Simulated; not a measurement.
# Vibrational modes of BaTiO₃

BaTiO₃ in the trigonal space group R3m, with a = 5.576 Å and c = 6.841 Å. The arrows show how the atoms move in three of the vibrations at the zone centre; half a period later all arrows turn round. Modes computed with LDA by linear response (a plane-wave cutoff of 420 eV and 9 × 9 × 9 k-points), at the computed lattice constants.

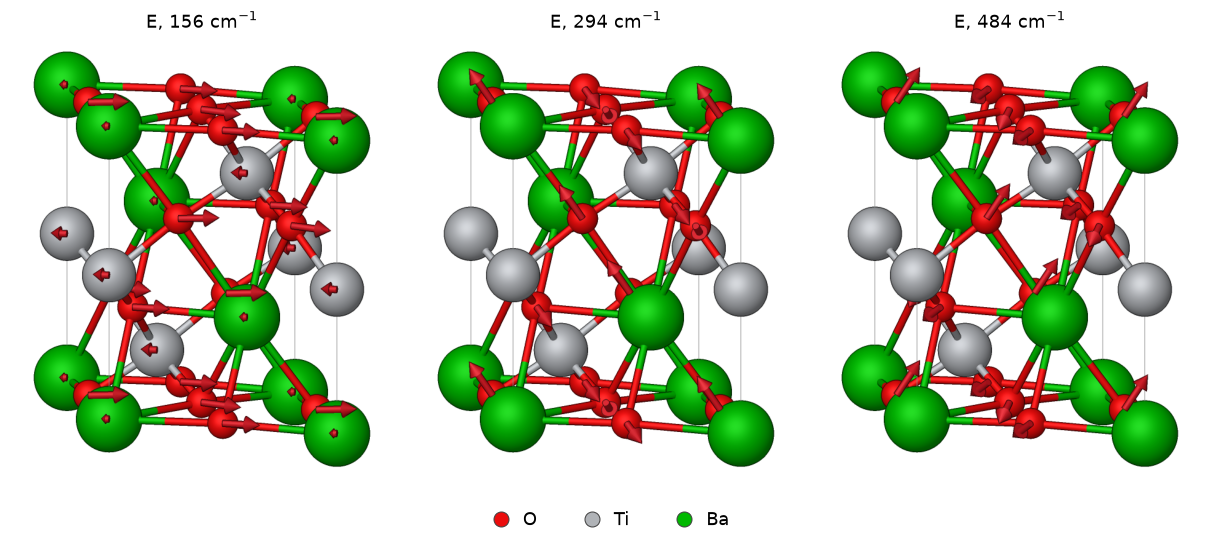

The E mode at 156 cm⁻¹ is twofold, so the motion can also point elsewhere; in it O has 77 % of the kinetic energy. It is active in infrared absorption and Raman scattering. The E mode at 294 cm⁻¹ is twofold, so the motion can also point elsewhere; in it the Ti atom and the Ba atom stay at rest and the O atoms move. It is seen in Raman scattering. The E mode at 484 cm⁻¹ is twofold, so the motion can also point elsewhere; in it O has 99 % of the kinetic energy. It is active in infrared absorption and Raman scattering. For polar vibrations these are the transverse frequencies; the longitudinal partner, which the crystal's own electric field lifts, lies higher.

Cost of the run (DFPT phonons and Raman tensors, LDA, BaTiO3, 5 atoms, k-mesh 9×9×9, cutoff 420 eV): 7 min of wall time on 8 threads of Arm Neoverse N1, shared host.
